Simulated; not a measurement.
# CuCl: electron bands

CuCl, trigonal, space group R3m (No. 160), with a = 3.864 Å and c = 9.055 Å. The bands below were calculated with the r²SCAN functional (a plane-wave cutoff of 500 eV and 9 × 9 × 9 k-points). Dots are the computed points. Zero is the top of the valence band.

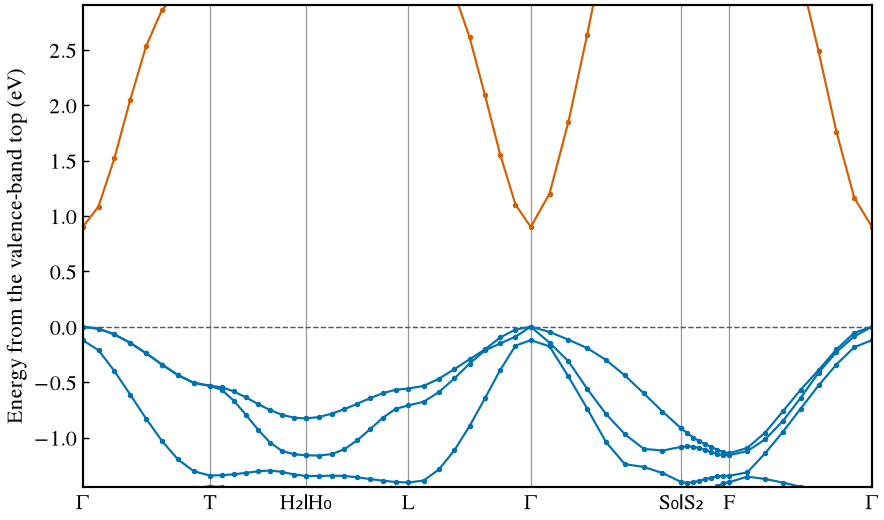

**Where on the path does the valence band peak?** At Γ.

**Where does the lowest empty state lie?** At Γ.

**Is the gap on this path direct, and how large is it?** Direct, 0.90 eV.

CuCl normally takes another structure (F4̄3m).

Measured cost: 8.8 s on 4 threads of Arm Neoverse V1, shared host (SCF, dense-mesh levels and bands, from a saved state, r2SCAN, CuCl, 2 atoms, k-mesh 9×9×9, cutoff 500 eV, dense mesh 12×12×12). The earlier runs whose files it reads are not counted.
